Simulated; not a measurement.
# Single-point calculation, with input and output: C₃H₅BF₂

The run: single-point calculation of C₃H₅BF₂. Method and program: RKS BHLYP-D4/def2-TZVPP.

The geometry comes from this level: PBE0-D4/def2-TZVP.

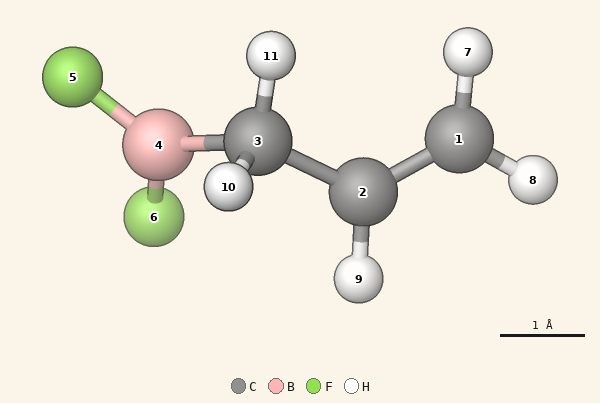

*The structure (ball-and-stick view, seen at a tilt; atoms are numbered from 1 in the order of the input).*

### The input
```yaml
crystal:
  periodic: [false, false, false]
  atoms:
    - {symbol: C, position_ang: [-0.288463, -1.710942, 0.777867]}
    - {symbol: C, position_ang: [0.033190, -0.425546, 0.779012]}
    - {symbol: C, position_ang: [0.572724, 0.318124, -0.397952]}
    - {symbol: B, position_ang: [-0.285727, 1.542481, -0.855241]}
    - {symbol: F, position_ang: [-0.166117, 2.047546, -2.070921]}
    - {symbol: F, position_ang: [-1.138053, 2.151040, -0.050539]}
    - {symbol: H, position_ang: [-0.163354, -2.327802, -0.106901]}
    - {symbol: H, position_ang: [-0.689331, -2.192969, 1.661496]}
    - {symbol: H, position_ang: [-0.113651, 0.154609, 1.687097]}
    - {symbol: H, position_ang: [1.563311, 0.735236, -0.154508]}
    - {symbol: H, position_ang: [0.740770, -0.348576, -1.248809]}
basis:
  gaussian: {orbitals: def2-TZVPP}
hamiltonian: {xc: {name: BHLYP}, dispersion: d4}
output: {orbitals: {seedname: orbitals}}
```

Hardware: 4 threads of AMD EPYC, 149 GiB of memory available, shared host.

Launch command:
```bash
dft run in.yaml --threads 4 --pin off --events-out ev --progress --plain --max-ram 10444MiB
```

### Output
```
Functional definition: BHLYP
  name "BHLYP"
  cite "Becke, J. Chem. Phys. 98, 1372 (1993) doi:10.1063/1.464304"
  cite "Becke, Phys. Rev. A 38, 3098 (1988) doi:10.1103/PhysRevA.38.3098"
  cite "Lee, Yang & Parr, Phys. Rev. B 37, 785 (1988) doi:10.1103/PhysRevB.37.785"
  parameter a = 0.5
  exchange = (1 - a)*b88_x + a*exact_x
  correlation = lyp_c
1517 factors; their error is unknown
mean field evaluation 1: about -9298.9563 eV, gradient 5.6e1 eV
mean field evaluation 2: about -9300.7487 eV, gradient 5.0e1 eV
mean field evaluation 4: about -9305.2203 eV, gradient 2.1e0 eV
mean field evaluation 8: about -9305.2273 eV, gradient 8.2e-2 eV
mean field evaluation 16: about -9305.2887 eV, gradient 9.7e-5 eV
mean field -9305.28872486 eV, -341.9630532875 hartree, gradient 5.0e-5 eV, S^2 0.000000; 0 other end points of the search recorded, 0 dependent functions left out
reference -9305.28890849 eV, -341.9630600356 hartree; 23, 23 occupied and 233, 233 virtual orbitals, 1517 factors
Total energy: -9305.50400825 eV, -341.9709648061 hartree
```

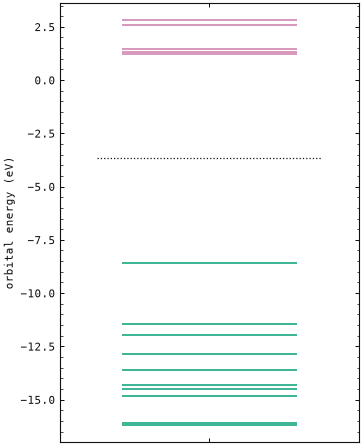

*Orbital energies near the frontier; the dotted line parts filled from empty levels, and levels within 0.02 eV of each other stand side by side.*

Highest filled −8.57 eV, lowest empty 1.21 eV, 9.78 eV apart.

### Summary

```csv
quantity,value
outcome,converged
total energy,−9305.5040 eV
mean-field energy,−9305.2889 eV
dispersion energy,−0.2151 eV
SCF solution under orbital rotations,stable
HOMO,−8.57 eV
LUMO,1.21 eV
wall time,1.4 s (CPU time 5 s)
peak memory,0.61 GiB
```
